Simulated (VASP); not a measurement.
# The band structure of InSe, by element

InSe in the trigonal space group R3m; a = 3.978 Å and c = 24.351 Å. An LDA calculation with spin–orbit coupling by VASP (5 × 5 × 5 k-points). The size of the dots shows how much of each state lies on each element, as shares of the weight projected on atoms.

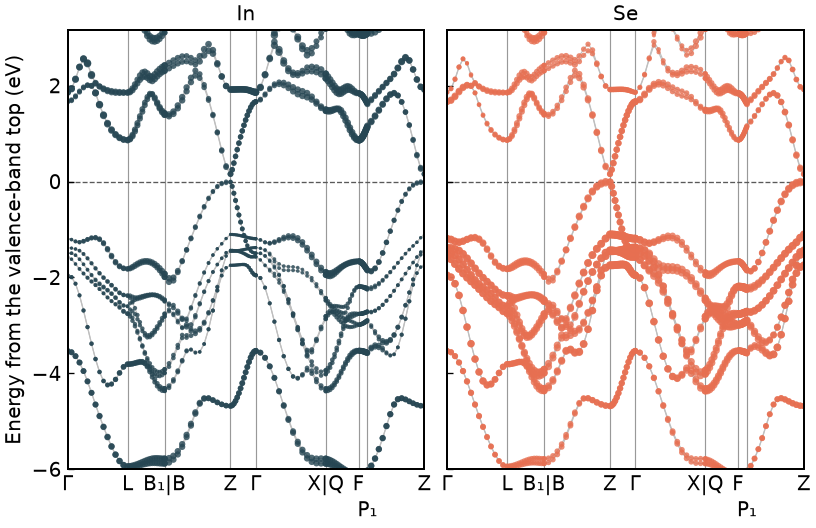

At the valence-band top, between Z and P₁ (about 7 % of the way from Z), 74 % of the weight lies on Se and 26 % on In. At the conduction-band bottom, at Z, 52 % of the weight lies on Se and 48 % on In. Along this path the valence-band top lies between Z and P₁ (about 7 % of the way from Z) and the conduction-band bottom at Z. That makes an indirect gap of 0.16 eV. Vertical transitions start at 0.17 eV, at Z. Another maximum, between Z and B (about 7 % of the way from Z), lies only 2 meV lower. LDA as a rule gives too small a gap, so the measured one is probably larger.

Run time: 19 min on 4 MPI ranks of AMD EPYC 7R43 (Zen 3), shared host (VASP, SCF and bands, LDA, spin-orbit, InSe, 4 atoms, k-mesh 5×5×5, cutoff 400 eV).
